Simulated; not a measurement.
# KZnF3 (Pm-3m): phonon inputs changed

Aim: a phonon run on KZnF3 (Pm-3m) at the usual settings, then tests of other inputs against it.

Calculated with an electronic-structure code; DFT LDA, scalar-relativistic, plane waves, PAW.

## 1. Set-up

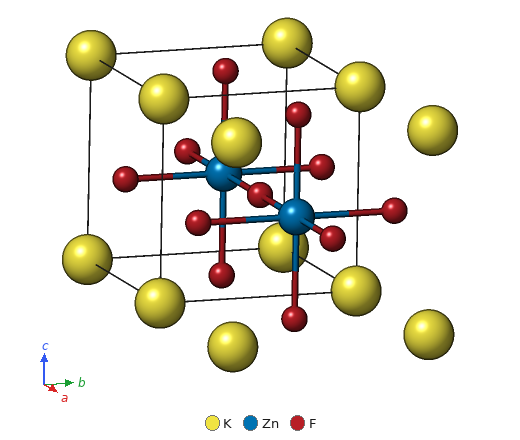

The cell as given, slightly off an axis (potassium yellow, zinc blue, fluorine red). 2×1×1 cells are drawn. Some periodic images of atoms are drawn too.

Structure file:

```cif
data_structure
_symmetry_space_group_name_H-M 'P 1'
_symmetry_Int_Tables_number 1
_cell_length_a 3.9732
_cell_length_b 3.9732
_cell_length_c 3.9732
_cell_angle_alpha 90.000
_cell_angle_beta 90.000
_cell_angle_gamma 90.000
_cell_volume 62.72
loop_
_atom_site_label
_atom_site_type_symbol
_atom_site_fract_x
_atom_site_fract_y
_atom_site_fract_z
_atom_site_occupancy
K1 K 0.00000 0.00000 0.00000 1
Zn2 Zn 0.50000 0.50000 0.50000 1
F3 F 0.50000 0.50000 0.00000 1
F4 F 0.00000 0.50000 0.50000 1
F5 F 0.50000 0.00000 0.50000 1
```

## 2. Linear response at the zone centre

The cell comes from relaxations at this level that are not shown. The zone centre is the only wavevector solved here; it holds the modes that light can see, as far as symmetry allows. The response to a homogeneous field gives the Born charges and the dielectric tensor, and its change with displacement the Raman tensors.

input.yaml

```yaml
crystal:
  lattice:
    - [3.9731606363, 0.0, 0.0]
    - [0.0, 3.9731606363, 0.0]
    - [0.0, 0.0, 3.9731606363]
  atoms:
    - { symbol: K, position: [0.0, 0.0, 0.0] }
    - { symbol: Zn, position: [0.5, 0.5, 0.5] }
    - { symbol: F, position: [0.5, 0.5, 0.0] }
    - { symbol: F, position: [0.0, 0.5, 0.5] }
    - { symbol: F, position: [0.5, 0.0, 0.5] }
kpoints:
  mp_grid: { grid: [8, 8, 8] }
hamiltonian:
  xc: lda
scf:
  occupations: { method: fixed }
output:
  eigenvalues: true
phonons:
  method: dfpt
  dielectric: true
  rigid_motions: translations
  raman: true
```

Started as:

```console
dft run input.yaml --threads 4 --pin off --max-ram 7168MiB --backend cpu --events-out ev --progress --plain --runs-dir out
```

Numbers of over 12 decimals in the logs are rounded to 6 here.

The program printed:

```text
Engine: dft, aarch64-unknown-linux-gnu
Pseudopotentials: kind: paw
Pseudopotential: K, paw, valence charge 9, recommended cutoff 420 eV (normal), K.paw
Pseudopotential: Zn, paw, valence charge 12, recommended cutoff 420 eV (normal), Zn.paw
Pseudopotential: F, paw, valence charge 7, recommended cutoff 420 eV (normal), F.paw
Functional definition: SPW92
  exchange = slater_x
  correlation = pw_c
Crystal: 5 atoms, lattice volume = 62.720 Å³
Basis set: ecut = 420 eV, 1237 PW (Γ), exchange–correlation on 54×54×54 points (8 copies of the dense FFT grid, shifted against one another)
Bands: 26, of which v1, the nominal top of the filled ones, is band 21 counted from 1 (20 counted from 0)
Symmetry: 48 space group operations
k-points: 170 of 512 (irreducible under 2 space group operations, time reversal used)
Non-local potential: K, projectors of the file, l = 0: 3, l = 1: 2, l = 2: 2
Non-local potential: Zn, projectors of the file, l = 0: 2, l = 1: 2, l = 2: 3, l = 3: 1
Non-local potential: F, projectors of the file, l = 0: 2, l = 1: 2, l = 2: 1
PAW form: soft (Blöchl's): semilocal exchange-correlation on the pseudo side does not see the compensation charge
PAW frozen core: K, regenerated for the run's functional, and the local potential with it (the file was generated under x = pbe(κ = 0.804, μ = 0.219515), c = pbe(β = 0.066725))
PAW frozen core: Zn, regenerated for the run's functional, and the local potential with it (the file was generated under x = pbe(κ = 0.804, μ = 0.219515), c = pbe(β = 0.066725))
PAW frozen core: F, regenerated for the run's functional, and the local potential with it (the file was generated under x = pbe(κ = 0.804, μ = 0.219515), c = pbe(β = 0.066725))
PAW one-centre angular grid: K, 110 points (default); XC on 64 Gauss nodes
PAW one-centre angular grid: Zn, 590 points (default); XC on 64 Gauss nodes
PAW one-centre angular grid: F, 110 points (default); XC on 64 Gauss nodes
Initial density: superposition of atomic densities (neutral atoms: chi_scale 0, normalization atom), corrected by the library's trained network
Initial wavefunctions: pseudopotential atomic-orbital guess
Functional: x = slater, c = lda
SCF iter   1: F=—  HF=-7128.493279 eV  |F-HF|=—  |Δ(HF+E_count)|=         —  Δρ=2.12e-2  dr2=1.94e-1  ethr=1.77e-3  ⟨swp⟩=4.6  Hψ=19058  notcnv=0  defer=296
preconditioner: auto → Resta (q_TF=auto, 2.552 Å⁻¹)  ε∞=4.1  [insulator: Δε(μ)=3.589 eV  Ē_g=17.140 eV  n_scr=18 (ndim 8)  ℏωp=30.4 eV  f_vac=0.044  ε∞_Penn≈4.1]
SCF iter   2: F=—  HF=-7128.435925 eV  |F-HF|=—  |Δ(HF+E_count)|=   5.74e-2  Δρ=5.16e-3  dr2=5.93e-3  ethr=4.62e-4  ⟨swp⟩=2.0  Hψ=8905  notcnv=0  defer=477
SCF iter   3: F=—  HF=-7128.434477 eV  |F-HF|=—  |Δ(HF+E_count)|=   1.45e-3  Δρ=2.45e-3  dr2=2.08e-3  ethr=1.41e-5  ⟨swp⟩=3.0  Hψ=7792  notcnv=0  defer=493
SCF iter   4: F=—  HF=-7128.433926 eV  |F-HF|=—  |Δ(HF+E_count)|=   5.50e-4  Δρ=2.68e-4  dr2=3.57e-5  ethr=4.95e-6  ⟨swp⟩=2.0  Hψ=7447  notcnv=0  defer=483
SCF iter   5: F=—  HF=-7128.433934 eV  |F-HF|=—  |Δ(HF+E_count)|=   8.11e-6  Δρ=2.28e-4  dr2=1.65e-5  ethr=8.49e-8  ⟨swp⟩=2.0  Hψ=6841  notcnv=0  defer=170
SCF iter   6: F=—  HF=-7128.433930 eV  |F-HF|=—  |Δ(HF+E_count)|=   4.38e-6  Δρ=7.52e-5  dr2=2.26e-6  ethr=3.93e-8  ⟨swp⟩=2.0  Hψ=6560  notcnv=0  defer=170
SCF iter   7: F=—  HF=-7128.433929 eV  |F-HF|=—  |Δ(HF+E_count)|=   8.87e-7  Δρ=1.28e-5  dr2=1.14e-7  ethr=5.38e-9  ⟨swp⟩=2.0  Hψ=6493  notcnv=0  defer=170
SCF iter   8: F=—  HF=-7128.433929 eV  |F-HF|=—  |Δ(HF+E_count)|=   2.09e-8  Δρ=2.10e-6  dr2=4.53e-9  ethr=2.71e-10  ⟨swp⟩=2.0  Hψ=6610  notcnv=0  defer=170
SCF iter   9: F=—  HF=-7128.433929 eV  |F-HF|=—  |Δ(HF+E_count)|=   1.06e-9  Δρ=4.90e-7  dr2=1.06e-10  ethr=1.08e-11  ⟨swp⟩=2.1  Hψ=7243  notcnv=0  defer=170
SCF iter  10: F=-7128.433929 eV  HF=-7128.433929 eV  |F-HF|=6.37e-12  |Δ(HF+E_count)|=  2.36e-11  Δρ=1.48e-7  dr2=1.07e-11  ethr=1.00e-12  ⟨swp⟩=10.2  Hψ=25083  notcnv=0
SCF 1 converged in 10 iterations: F = -7128.433929 eV  dr2 = 1.07e-11
  greatest PAW one-centre occupation: 0.995 electrons in one spin orbital (limit 2), on the Zn atom at site 1 (counted from 0), in its partial waves of l = 2
DFPT response loops at Γ: preconditioner auto → none (the input reference at scf.mixing.eps_inf says where Resta's filter doesn't serve); β = 0.50; Broyden in place of MSR1
── the response to a field inside a basis, on 8×8×8 k-points: an SCF that follows is theirs, and a resumed run solves both again ──
Bands: 22, of which v1, the nominal top of the filled ones, is band 21 counted from 1 (20 counted from 0)
k-points: 20 of 512
Initial density: handed on by an earlier stage of this run
Initial wavefunctions: pseudopotential atomic-orbital guess (no wavefunctions were taken with the density)
Eigensolver: Dense (20 Hₖ)
SCF iter   1: F=—  HF=-7128.431971 eV  |F-HF|=—  |Δ(HF+E_count)|=         —  Δρ=8.89e-4  dr2=8.91e-5  ethr=1.00e-1
preconditioner: auto → Resta (q_TF=auto, 2.552 Å⁻¹)  ε∞=5.3  [insulator: Δε(μ)=4.132 eV  Ē_g=14.739 eV  n_scr=18 (ndim 8)  ℏωp=30.4 eV  f_vac=0.037  ε∞_Penn≈5.3]
SCF iter   2: F=—  HF=-7128.431934 eV  |F-HF|=—  |Δ(HF+E_count)|=   3.66e-5  Δρ=3.66e-4  dr2=2.82e-5  ethr=2.12e-7
SCF iter   3: F=—  HF=-7128.431927 eV  |F-HF|=—  |Δ(HF+E_count)|=   6.85e-6  Δρ=1.55e-4  dr2=3.24e-6  ethr=6.71e-8
SCF iter   4: F=—  HF=-7128.431926 eV  |F-HF|=—  |Δ(HF+E_count)|=   1.66e-6  Δρ=3.50e-5  dr2=3.73e-7  ethr=7.71e-9
SCF iter   5: F=—  HF=-7128.431925 eV  |F-HF|=—  |Δ(HF+E_count)|=   3.48e-7  Δρ=7.13e-6  dr2=1.17e-8  ethr=8.88e-10
SCF iter   6: F=—  HF=-7128.431925 eV  |F-HF|=—  |Δ(HF+E_count)|=   2.33e-8  Δρ=1.72e-6  dr2=1.56e-9  ethr=2.78e-11
SCF iter   7: F=-7128.431925 eV  HF=-7128.431925 eV  |F-HF|=4.91e-11  |Δ(HF+E_count)|=  7.42e-10  Δρ=2.78e-7  dr2=9.03e-11  ethr=3.71e-12
SCF 1 converged in 7 iterations: F = -7128.431925 eV  dr2 = 9.03e-11
DFPT response loops at Γ: mixed as the last ones told, above
DFPT response loops at Γ: mixed as the last ones told, above
DFPT response loops at Γ: mixed as the last ones told, above
SCF converged after 10 iterations
Free energy (F): -7128.433929 eV
Harris-Foulkes:  -7128.433929 eV  (|F-HF|=6.37e-12)
Internal energy: -7128.433929 eV  (E = F + TS)
E sigma→0 (E₀):  -7128.433929 eV
Fermi energy:    4.637254 eV
--- Per-component energies (eV) ---
  E_band       = -139.606699
  E_kinetic    = 1003.028539
  E_local      = -3967.043533  (includes V_loc(G=0)·N_el)
  E_nonlocal   = 870.152455
  E_hartree    = 1559.299306
  E_xc         = -501.871312
  E_vxc        = -519.418649  (∫ρ·V_xc dr)
  E_paw        = -3070.651260  (= ΣΔE_a)
  E_vpaw       = -644.929693  (= ΣTr[D̂ρ^β])
  E_aug_tail   = 0.005728  (compensation charges beyond the density's cutoff)
  E_ewald      = -3023.508249
  E_core_change = 2.154396  (= ΣΔE_core)
  E_smearing   = -0.000000  (= −TS)
  E_closure    = -0.000000  (closes the sum)
  Σ components = -7128.433929   (vs F -7128.433929, Δ=0.00e0)
--- Band table (eV; the first three rows and the last of 170) ---
  k-point 0: bands = [... 17 lower, 2.2556, 2.5114, 2.5114, 2.5114, 8.4303, 12.8967, 12.8967, 13.8715, ... 1 higher]
  k-point 1: bands = [... 17 lower, 2.2897, 2.5268, 2.5268, 2.5357, 8.7554, 13.0416, 13.0568, 14.0274, ... 1 higher]
  k-point 2: bands = [... 17 lower, 2.3165, 2.6000, 2.6000, 2.6982, 9.6077, 13.2865, 13.4035, 14.5834, ... 1 higher]
  k-point 169: bands = [... 17 lower, 2.9050, 2.9050, 4.6373, 4.6373, 12.8171, 12.8171, 12.8171, 15.1632, ... 1 higher]
--- Phonons (Γ-DFPT): 4 representative perturbations + reference, on 170 of 512 k-points (Σ response iterations 13) ---
  k mesh reduced under 2 symmetry operations, with k and −k counted as one. Each operation leaves every solved perturbation unchanged. A smaller set is not considered because the run solves the response to a homogeneous field
  ASR residual: 6.916e-5 → 0.000e0 eV/Å²; symmetrization residual: 1.459e-5 eV/Å²
  ASR residual per site (eV/Å²): 7.70e-6 4.57e-5 6.92e-5 6.92e-5 6.92e-5
  Γ frequencies (cm⁻¹): 0.00 0.00 0.00 127.54 127.54 127.54 144.67 144.67 144.67 180.20 180.20 180.20 457.56 457.56 457.56
  ε∞ (high-frequency dielectric tensor):
        2.461368     0.000000     0.000000
        0.000000     2.461368     0.000000
        0.000000     0.000000     2.461368
  ε⁰ (static dielectric tensor: ions relaxed, cell fixed):
        9.361402     0.000000     0.000000
        0.000000     9.361402     0.000000
        0.000000     0.000000     9.361402
  ε⁰ − ε∞ (ionic part):
        6.900034     0.000000     0.000000
        0.000000     6.900034     0.000000
        0.000000     0.000000     6.900034
  softest optical mode at Γ: 127.54 cm⁻¹; the repairs (sum rule, projections) moved no ω² at Γ by more than (2.03 cm⁻¹)²
  Born effective charges Z* (e; rows j = field, columns β = displacement):
    site 0:
         1.20504    0.00000    0.00000
        -0.00000    1.20504    0.00000
         0.00000    0.00000    1.20504
    site 1:
         2.29341    0.00000    0.00000
        -0.00000    2.29341    0.00000
         0.00000    0.00000    2.29341
    site 2:
        -0.90069    0.00000    0.00000
         0.00000   -0.90069    0.00000
         0.00000    0.00000   -1.69707
    site 3:
        -1.69707    0.00000    0.00000
        -0.00000   -0.90069    0.00000
         0.00000    0.00000   -0.90069
    site 4:
        -0.90069    0.00000    0.00000
        -0.00000   -1.69707    0.00000
         0.00000    0.00000   -0.90069
  Z* charge neutrality: 1.294e-6 e pre-enforcement
  k-mesh period / interband length: 31.8 Å / 1.03 Å = 30.91 at k = (0.0000, 0.0000, 0.0000), direct gap 5.919 eV — 14 or more, which is no proof of convergence
  Raman tensors (in the event stream and the table raman_tensors.tsv): an entry may err by 4.0e-4 Å², one of the second-order susceptibility by 4.2e-20 pm/V (basis, points and sum rule); their sum over the sites missed zero by 1.328e-21 Å² ahead of its enforcement
  optical modes at Γ without the LO–TO term, one row a degenerate level:
      ω (cm⁻¹)  modes    IR ((D/Å)²/amu)  static Raman (Å⁴/amu)  depolarisation
        127.54      3             4.1373                 0.0000               —
        144.67      3             0.0000                 0.0000               —
        180.20      3             9.8747                 0.0000               —
        457.56      3            10.5297                 0.0000               —
  optical modes at Γ + LO–TO along q̂ = [1.0000, 0.0000, 0.0000]:
      ω (cm⁻¹)  modes    IR ((D/Å)²/amu)  static Raman (Å⁴/amu)  depolarisation
        127.54      2             2.7582                 0.0000               —
        141.86      1             0.0458                 0.0000               —
        144.67      3             0.0000                 0.0000               —
        180.20      2             6.5831                 0.0000               —
        275.69      1             2.2574                 0.0000               —
        457.56      2             7.0198                 0.0000               —
        524.40      1             5.8773                 0.0000               —
  optical modes at Γ + LO–TO along q̂ = [0.0000, 1.0000, 0.0000]:
      ω (cm⁻¹)  modes    IR ((D/Å)²/amu)  static Raman (Å⁴/amu)  depolarisation
        127.54      2             2.7582                 0.0000               —
        141.86      1             0.0458                 0.0000               —
        144.67      3             0.0000                 0.0000               —
        180.20      2             6.5831                 0.0000               —
        275.69      1             2.2574                 0.0000               —
        457.56      2             7.0198                 0.0000               —
        524.40      1             5.8773                 0.0000               —
  optical modes at Γ + LO–TO along q̂ = [0.0000, 0.0000, 1.0000]:
      ω (cm⁻¹)  modes    IR ((D/Å)²/amu)  static Raman (Å⁴/amu)  depolarisation
        127.54      2             2.7582                 0.0000               —
        141.86      1             0.0458                 0.0000               —
        144.67      3             0.0000                 0.0000               —
        180.20      2             6.5831                 0.0000               —
        275.69      1             2.2574                 0.0000               —
        457.56      2             7.0198                 0.0000               —
        524.40      1             5.8773                 0.0000               —
```

Wall time 6 min (4 threads of Arm Neoverse N1, shared host); peak memory 1.3 GiB; 17 min of CPU time.

Numbers from this step:

| Property | Result |
| --- | --- |
| gap on the k-mesh | 3.793 eV |
| volume per atom | 12.54 Å³ |
| sum-rule residual before enforcement | 6.92e-5 eV/Å² |
| miss of the charge sum rule | 1.29e-6 e |
| point group | m-3m |
| highest optical mode at the zone centre (no LO-TO term) | 457.6 cm⁻¹ |
| lowest optical zone-centre mode | 127.5 cm⁻¹ |
| mean high-frequency dielectric constant | 2.461 |
| largest Born charge (third of the trace) | 2.293 e |
| mean static dielectric constant | 9.361 |
| top of the zone-centre spectrum with the field | 524.4 cm⁻¹ |

Without the LO-TO term. Patterns of degenerate modes are one choice out of their space. The modes at Γ (shares of kinetic energy by element, %):

```csv
mode,frequency (cm⁻¹),symmetry,K %,Zn %,F %
1,0.0,acoustic,24,40,35
2,0.0,acoustic,24,40,35
3,0.0,acoustic,24,40,35
4,127.5,T1u,76,10,14
5,127.5,T1u,76,10,14
6,127.5,T1u,76,10,14
7,144.7,T2u,0,0,100
8,144.7,T2u,0,0,100
9,144.7,T2u,0,0,100
10,180.2,T1u,0,38,62
11,180.2,T1u,0,38,62
12,180.2,T1u,0,38,62
13,457.6,T1u,0,11,89
14,457.6,T1u,0,11,89
15,457.6,T1u,0,11,89
```

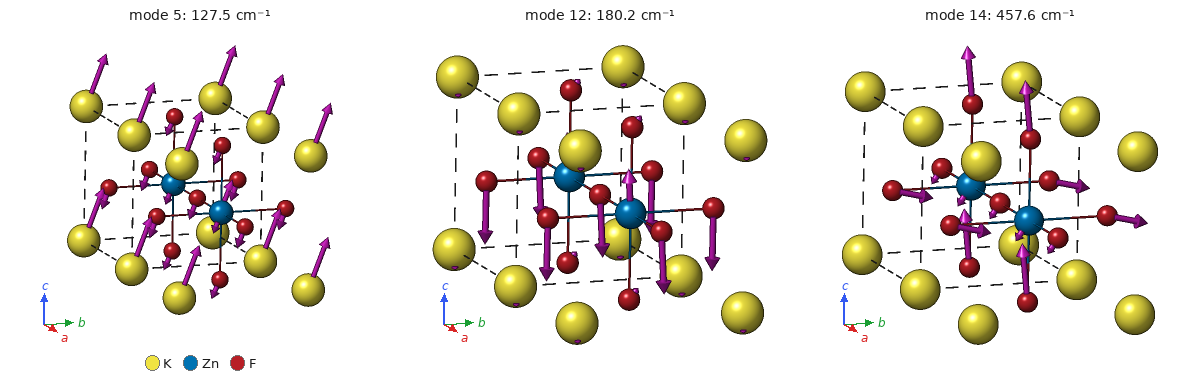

Displacement patterns of modes 5, 12 and 14 at Γ; arrows are exaggerated. 2×1×1 cells are drawn. Some periodic images of atoms are drawn too.

Before it was imposed, the acoustic sum rule was missed by 6.9e-5 eV/Å² and the charge sum rule by 1.3e-6 e. Small misses are needed for a sound result but don't prove that mesh and cutoff are converged. The lowest optical mode is real, 128 cm⁻¹.

## 3. Test: a key typed from memory

The change under test: a key typed from memory. Against the base run the input also has no field response, no Raman tensors and a cap on SCF iterations.

input.yaml: that of step 2 with these lines changed.

```diff
@@ -17,2 +17,3 @@
   occupations: { method: fixed }
+  max_iter: 100
 output:
@@ -21,4 +22,2 @@
   method: dfpt
-  dielectric: true
-  rigid_motions: translations
-  raman: true
+  qgrid: [2, 2, 2]
```

The program printed:

```text
Error: YAML parse error: error: line 23 column 3: unknown field `qgrid`, expected one of method, supercell, amplitude, qpath, qmesh, interpolated_qmesh, qpoints, eigenvectors, temperatures, dr2_threshold, exx_dynamical_matrix_threshold, symmetry_images, mixed_precision, dielectric, raman, dynamical_quadrupoles, non_analytic_term, field_mesh, carrier_screening, isolated, response_accuracy, lo_to_directions, rigid_moti [...]
  --> <input>:23:3
   |
21 | phonons:
22 |   method: dfpt
23 |   qgrid: [2, 2, 2]
   |   ^ unknown field `qgrid`, expected one of method, supercell, amplitude, qpath, qmesh, interpolated_qmesh, qpoints, eigenvectors, temperatures, dr2_threshold, exx_dynamical_matrix_threshold, symmetry_images, mixed_precision, dielectric, raman, dynamical_quadrupoles, non_analytic_term, field_mesh, carrier_screening, isolated, response_accuracy, lo_to_directions, rigid_motions, displaced_sites, displacement_patterns, masses, electron_phonon_deformation_potentials, third_order, lattice_thermal_conductivity, electrical_resistivity, superconductivity, electron_phonon_force_constants, electron_occupations, carrier_mobility, self_consistent, thermal_expansion, commensurate_couplings
```

Elapsed: 0.02 s, on 4 threads; peak memory 0.07 GiB.

The input was rejected at the start.

The program's message: “Error: YAML parse error: error: line 23 column 3: unknown field `qgrid`, expected one of method, supercell, amplitude, qpath, qmesh, interpolated_qmesh, qpoints, eigenvectors, temperatures, dr2_thresh …”

A key was misspelt on purpose.

[end of part 1 of 2]

[Logs are printed without paths, hosts, clocks, repeated set-up lines and the standing remarks that a program may print on its own settings, such as how far it seeks lower states.]

[Hosts, paths, dates, database ids (printed as entryN), source tags and the programs' standing remarks are cut or masked in the printed files.]
